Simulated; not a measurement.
**Geometry relaxation of C3H5B (part 1 of 2)**

- system: C3H5B
- method: RKS PBE-D4/def2-SVP

Figures and captions count atoms from 1; the log counts them from 0 in places.

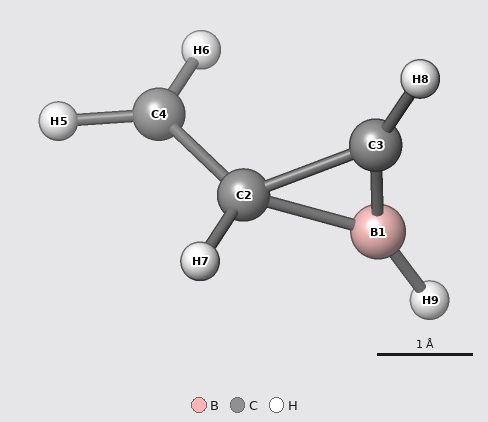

*The starting structure (ball-and-stick view, seen at a tilt; atoms are numbered from 1 in the order of the input).*

Bond lengths as drawn: B–C 1.27 to 1.54 Å, B–H 1.15 Å, C–C 1.52 to 1.54 Å and C–H 1.06 to 1.09 Å.

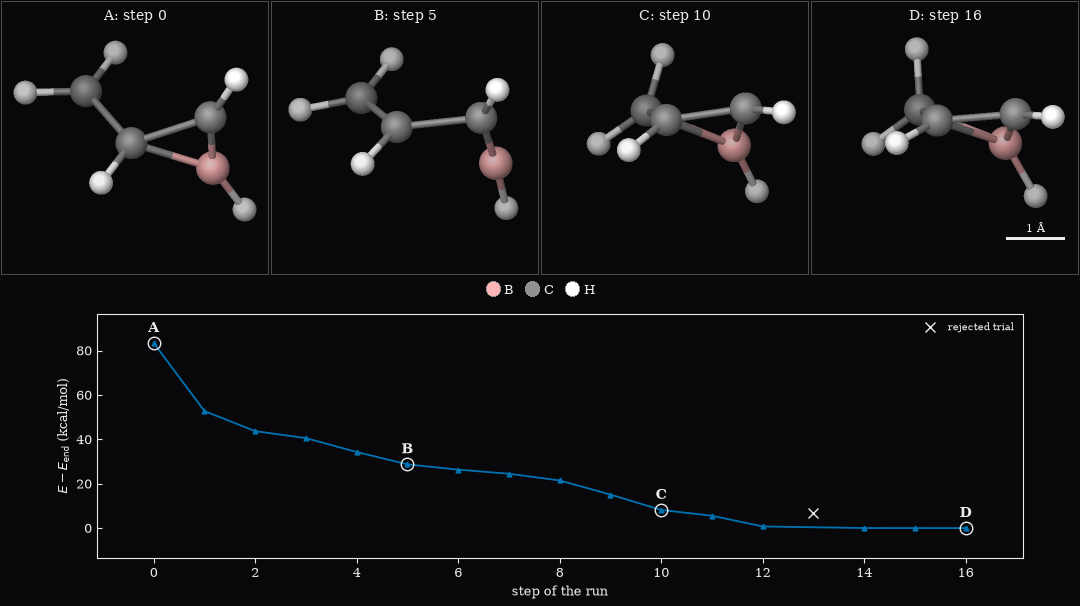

*Frames of the relaxation (ball-and-stick view, seen at a tilt) above the curves, on which the letters mark them (the first geometry is step 0 here and step 1 in the log).*

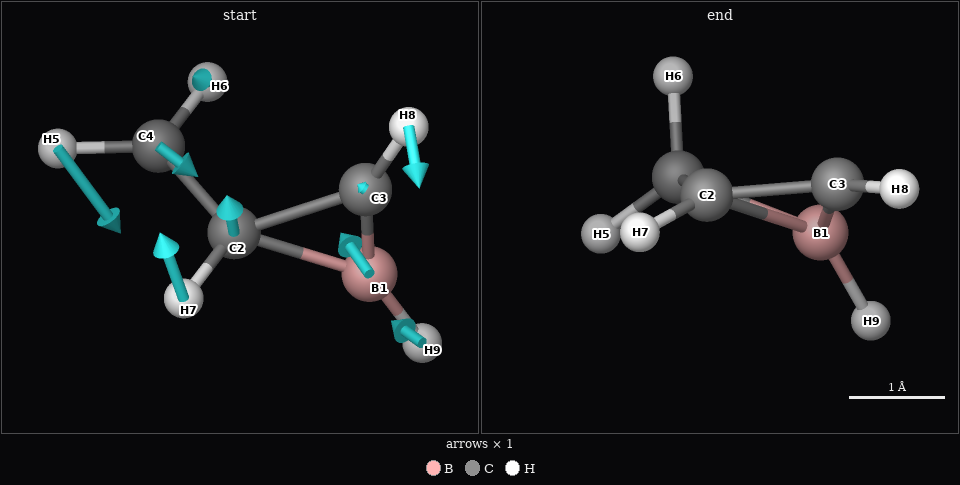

*Before (left) and after (right) the relaxation, at one scale (ball-and-stick view, seen at a tilt). The teal arrows give the displacements, at true length.*

The largest move after the best rigid fit is that of H5, 1.23 Å. By element the largest moves are H 1.23 Å, B 0.72 Å, C 0.60 Å. Distances before and after: B1–C4 2.652 → 1.610 Å, B1–C2 1.542 → 1.829 Å, B1–C3 1.271 → 1.513 Å, C2–C3 1.542 → 1.382 Å. New bonds form: B1–C4 (2.65 → 1.61 Å). Among the angles that change: B1–C2–C4 119.7° → 56.7°, B1–C2–H7 115.1° → 146.9°, C3–B1–H9 153.0° → 130.6°. Over 16 geometry steps the energy falls by 83.4 kcal/mol. Largest force component: 7.4 eV/Å at the start, 0.013 eV/Å at the end. The line search rejected the trial step at point 13 (counted from 0) and went back. (Atoms are counted from 1 in the order of the input.)

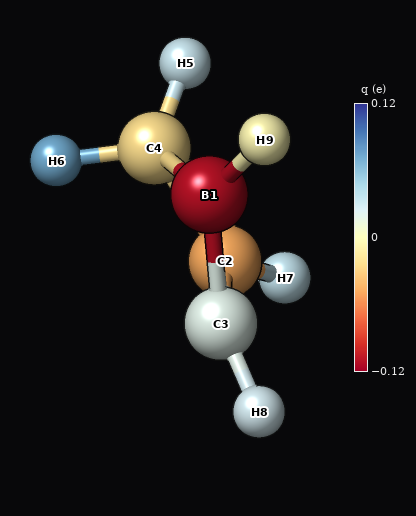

*Mulliken charges, as the colour of each atom (ball-and-stick view, seen at an oblique angle; atoms are numbered from 1 in the order of the input).*

By element: B −0.11, C −0.05 to +0.02 and H −0.01 to +0.07 e.

The input that produced these results follows, with the program's output.

### Input
```yaml
crystal:
  periodic: [false, false, false]
  atoms:
    - {symbol: B, position_ang: [0.265801, -0.625561, 1.133035]}
    - {symbol: C, position_ang: [0.489417, 0.118014, -0.199700]}
    - {symbol: C, position_ang: [0.011032, -1.317693, 0.098236]}
    - {symbol: C, position_ang: [-0.516605, 1.169551, -0.654867]}
    - {symbol: H, position_ang: [-0.226330, 1.983190, -1.269140]}
    - {symbol: H, position_ang: [-1.528408, 1.085315, -0.350305]}
    - {symbol: H, position_ang: [1.531901, 0.202410, -0.512898]}
    - {symbol: H, position_ang: [-0.285363, -2.223211, -0.399089]}
    - {symbol: H, position_ang: [0.359642, -0.478145, 2.269680]}
basis:
  gaussian: {orbitals: def2-SVP}
hamiltonian: {xc: pbe, dispersion: d4}
relax: {f_tol: 0.03, max_steps: 250}
```

Launched with:
```bash
dft run in.yaml --threads 2 --pin off --events-out ev --progress --plain --max-ram 4352MiB
```

### The program's output
```
Functional definition: PBE
  name "PBE"
  cite "Perdew, Burke & Ernzerhof, Phys. Rev. Lett. 77, 3865 (1996) doi:10.1103/PhysRevLett.77.3865"
  parent pbe
  parameter kappa = 0.804
  parameter beta = 0.06672455060314922
  exchange = pbe_x(kappa = kappa, mu = beta*pi^2/3)
  correlation = pbe_c(beta = beta)
918 factors; their error is unknown
mean field evaluation 1: about -3843.3751 eV, gradient 6.2e1 eV
mean field evaluation 2: about -3737.9936 eV, gradient 1.6e2 eV
mean field evaluation 4: about -3839.4758 eV, gradient 6.1e1 eV
mean field evaluation 8: about -3855.1693 eV, gradient 8.3e-1 eV
mean field evaluation 16: about -3855.1330 eV, gradient 1.8e-3 eV
mean field -3855.13298446 eV, -141.6735240760 hartree, gradient 6.6e-5 eV, S^2 0.000000; 1 other end points of the search recorded, 0 dependent functions left out
the calculation of the forces begins
reference -3855.13301561 eV, -141.6735252205 hartree; 14, 14 occupied and 67, 67 virtual orbitals, 918 factors
relax step   1: F+E_penalty+E_count = -3855.27554918 eV  Δ(F+E_penalty+E_count) = +0.000e0 eV  max|allowed force component| = 7.372e0 eV/Å  Δτ_max = 0.0000 Å  (48 SCF iters, accepted)
these checks for a lower state are left out or cut short: starts, cluster_reference, orbital_swaps, neighbouring_geometries, increment
918 factors; their error is unknown
mean field evaluation 32: about -3856.4612 eV, gradient 1.2e-5 eV
mean field -3856.46116453 eV, -141.7223337932 hartree, gradient 1.2e-5 eV, S^2 0.000000; 0 other end points of the search recorded, 0 dependent functions left out
[... from here on the field's lines of each further geometry are left out, up to the last ...]
relax step   2: F+E_penalty+E_count = -3856.60423879 eV  Δ(F+E_penalty+E_count) = -1.329e0 eV  max|allowed force component| = 3.253e0 eV/Å  Δτ_max = 0.1932 Å  (38 SCF iters, accepted)
relax step   3: F+E_penalty+E_count = -3856.99657316 eV  Δ(F+E_penalty+E_count) = -3.923e-1 eV  max|allowed force component| = 1.518e0 eV/Å  Δτ_max = 0.1262 Å  (30 SCF iters, accepted)
relax step   4: F+E_penalty+E_count = -3857.13293419 eV  Δ(F+E_penalty+E_count) = -1.364e-1 eV  max|allowed force component| = 2.003e0 eV/Å  Δτ_max = 0.1695 Å  (29 SCF iters, accepted)
relax step   5: F+E_penalty+E_count = -3857.40356361 eV  Δ(F+E_penalty+E_count) = -2.706e-1 eV  max|allowed force component| = 1.275e0 eV/Å  Δτ_max = 0.1994 Å  (36 SCF iters, accepted)
relax step   6: F+E_penalty+E_count = -3857.64537565 eV  Δ(F+E_penalty+E_count) = -2.418e-1 eV  max|allowed force component| = 1.041e0 eV/Å  Δτ_max = 0.1955 Å  (36 SCF iters, accepted)
relax step   7: F+E_penalty+E_count = -3857.74903923 eV  Δ(F+E_penalty+E_count) = -1.037e-1 eV  max|allowed force component| = 8.723e-1 eV/Å  Δτ_max = 0.1997 Å  (36 SCF iters, accepted)
relax step   8: F+E_penalty+E_count = -3857.82837266 eV  Δ(F+E_penalty+E_count) = -7.933e-2 eV  max|allowed force component| = 7.024e-1 eV/Å  Δτ_max = 0.1947 Å  (29 SCF iters, accepted)
relax step   9: F+E_penalty+E_count = -3857.95988456 eV  Δ(F+E_penalty+E_count) = -1.315e-1 eV  max|allowed force component| = 7.038e-1 eV/Å  Δτ_max = 0.1955 Å  (28 SCF iters, accepted)
relax step  10: F+E_penalty+E_count = -3858.23541133 eV  Δ(F+E_penalty+E_count) = -2.755e-1 eV  max|allowed force component| = 1.548e0 eV/Å  Δτ_max = 0.1957 Å  (35 SCF iters, accepted)
relax step  11: F+E_penalty+E_count = -3858.53648577 eV  Δ(F+E_penalty+E_count) = -3.011e-1 eV  max|allowed force component| = 1.321e0 eV/Å  Δτ_max = 0.1904 Å  (38 SCF iters, accepted)
relax step  12: F+E_penalty+E_count = -3858.64933230 eV  Δ(F+E_penalty+E_count) = -1.128e-1 eV  max|allowed force component| = 2.833e0 eV/Å  Δτ_max = 0.1919 Å  (36 SCF iters, accepted)
relax step  13: F+E_penalty+E_count = -3858.85849282 eV  Δ(F+E_penalty+E_count) = -2.092e-1 eV  max|allowed force component| = 6.455e-1 eV/Å  Δτ_max = 0.1185 Å  (29 SCF iters, accepted)
relax step  14: F+E_penalty+E_count = -3858.60483142 eV  Δ(F+E_penalty+E_count) = +2.537e-1 eV  max|allowed force component| = 2.040e0 eV/Å  Δτ_max = 0.1996 Å  (36 SCF iters, rejected (line search))
relax step  15: F+E_penalty+E_count = -3858.88968727 eV  Δ(F+E_penalty+E_count) = -3.119e-2 eV  max|allowed force component| = 1.033e-1 eV/Å  Δτ_max = 0.0558 Å  (29 SCF iters, accepted)
relax step  16: F+E_penalty+E_count = -3858.89063124 eV  Δ(F+E_penalty+E_count) = -9.440e-4 eV  max|allowed force component| = 5.903e-2 eV/Å  Δτ_max = 0.0157 Å  (31 SCF iters, accepted)
the calculation of the forces begins
reference -3858.74812425 eV, -141.8063780129 hartree; 14, 14 occupied and 67, 67 virtual orbitals, 918 factors
relax step  17: F+E_penalty+E_count = -3858.89117729 eV  Δ(F+E_penalty+E_count) = -5.461e-4 eV  max|allowed force component| = 1.324e-2 eV/Å  Δτ_max = 0.0105 Å  (32 SCF iters, accepted)
918 factors; their error is unknown
mean field evaluation 160: about -3858.7481 eV, gradient 3.7e-4 eV
mean field -3858.74809332 eV, -141.8063768762 hartree, gradient 2.5e-5 eV, S^2 0.000000; 1 other end points of the search recorded, 0 dependent functions left out
the calculation of the forces begins
reference -3858.74812425 eV, -141.8063780129 hartree; 14, 14 occupied and 67, 67 virtual orbitals, 918 factors
Total energy: -3858.89120822 eV, -141.8116362517 hartree
Atom 0 at    -0.181047    -0.155738     1.000884 Å, force    -0.005852     0.013241    -0.002430 eV/Å
Atom 1 at     0.356772    -0.172517    -0.747022 Å, force    -0.002244     0.000652     0.008826 eV/Å
Atom 2 at     0.000421    -1.277416     0.002481 Å, force     0.003089    -0.007977    -0.004929 eV/Å
Atom 3 at    -0.420226     0.961874    -0.132473 Å, force     0.001891    -0.003501    -0.003401 eV/Å
Atom 4 at     0.059319     1.958169    -0.076592 Å, force    -0.001384    -0.002483    -0.001618 eV/Å
Atom 5 at    -1.458007     1.030696    -0.504897 Å, force     0.004805    -0.001497     0.003174 eV/Å
Atom 6 at     1.201616    -0.071293    -1.461224 Å, force    -0.001810     0.003828     0.002732 eV/Å
Atom 7 at     0.311000    -2.324654    -0.103838 Å, force    -0.001802     0.002501     0.001639 eV/Å
Atom 8 at     0.231237    -0.035250     2.137632 Å, force     0.003309    -0.004764    -0.003993 eV/Å
Dipole moment:     0.120599    -0.009321    -0.244918 e Å
```

### Trajectory as extended XYZ (Å, eV, eV/Å), 17 frames, from step=1 to step=17
```
9
Properties=species:S:1:pos:R:3:forces:R:3 step=1 energy=-3855.27555
B     0.2658   -0.6256    1.1330    0.1715   0.8517   7.3724
C     0.4894    0.1180   -0.1997   -3.0243   4.4544  -4.6833
C     0.0110   -1.3177    0.0982   -1.6402  -3.7669  -3.4701
C    -0.5166    1.1696   -0.6549    4.6301  -4.3496   1.6831
H    -0.2263    1.9832   -1.2691    0.5083   1.4034  -0.8947
H    -1.5284    1.0853   -0.3503   -1.5423  -0.3490   0.4509
H     1.5319    0.2024   -0.5129    0.5132   0.9319  -0.4870
H    -0.2854   -2.2232   -0.3991   -0.1010   0.0134  -1.3023
H     0.3596   -0.4781    2.2697    0.4847   0.8108   1.3310
9
Properties=species:S:1:pos:R:3:forces:R:3 step=2 energy=-3856.60424
B     0.2624   -0.6238    1.2077   -0.4034  -1.2392   3.0228
C     0.4529    0.1183   -0.2309   -1.1038   2.0655  -3.2533
C    -0.0544   -1.3249    0.1051   -0.2704  -0.7634  -0.0040
C    -0.4683    1.0953   -0.6653    1.4678  -1.3467   0.8466
H    -0.1424    2.0191   -1.1757   -0.0725   0.0336  -0.0633
H    -1.5352    0.9236   -0.4559   -0.1354   0.0946  -0.0579
H     1.5006    0.3070   -0.5505    0.1381   0.1580   0.0494
H    -0.3780   -2.1853   -0.4844    0.1305   0.4311  -0.6119
H     0.4636   -0.4154    2.3648    0.2492   0.5666   0.0716
9
Properties=species:S:1:pos:R:3:forces:R:3 step=3 energy=-3856.99657
B     0.2357   -0.6709    1.2829   -0.2860  -1.0780   1.5104
C     0.4104    0.0964   -0.2912    1.2808  -0.3544  -0.8262
C    -0.0975   -1.3381    0.1317    0.3076   0.2816   0.0244
C    -0.4395    1.0756   -0.6168   -1.5183   0.7620  -0.9009
H    -0.1059    1.9984   -1.1530   -0.1632  -0.2074   0.4130
H    -1.5385    0.8693   -0.5254    0.4753   0.4121   0.1501
H     1.4766    0.3516   -0.5476   -0.1981  -0.4681   0.1049
H    -0.3905   -2.1285   -0.5824    0.2199   0.4612   0.1680
H     0.5504   -0.3400    2.4167   -0.1181   0.1910  -0.6437
```

The run behind this (9 atoms in its input) took 20 s of wall time on 2 threads of Arm Neoverse V1. The host was shared, so the time is rough. The program was a development build.
